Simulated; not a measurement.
# Density of states of HfNCl monolayer compressed by 2 %

HfNCl monolayer compressed by 2 %, a = 3.493 Å in the plane. A PBEsol calculation by the program (a plane-wave cutoff of 420 eV and 12 × 12 × 1 k-points). The curves are smoothed (Gaussian, σ = 0.11 eV). Zero is the top of the valence band.

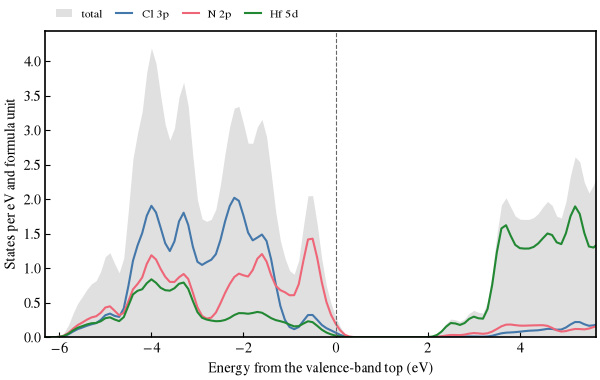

**What are the lowest empty states made of?** Mostly Hf 5d (80 %) with N 2p (10 %), counted over 1.5 eV from the edge.

**Read off the gap.** About 2.3 eV.

**Which shell makes up most of the top of the valence band?** Mostly N 2p (69 %) with Cl 3p (15 %) and Hf 5d (12 %), counted over the uppermost 1 eV.

PBEsol as a rule gives too small a gap. Spin–orbit coupling is left out; with Hf it would split and shift some states.

Cost of the run (SCF, states at listed k-points and DOS, PBEsol, HfNCl, 6 atoms, k-mesh 12×12×1, cutoff 420 eV): 16 s of wall time on 4 threads of Intel Xeon at 2.50GHz (Skylake/Cascade Lake), shared host.
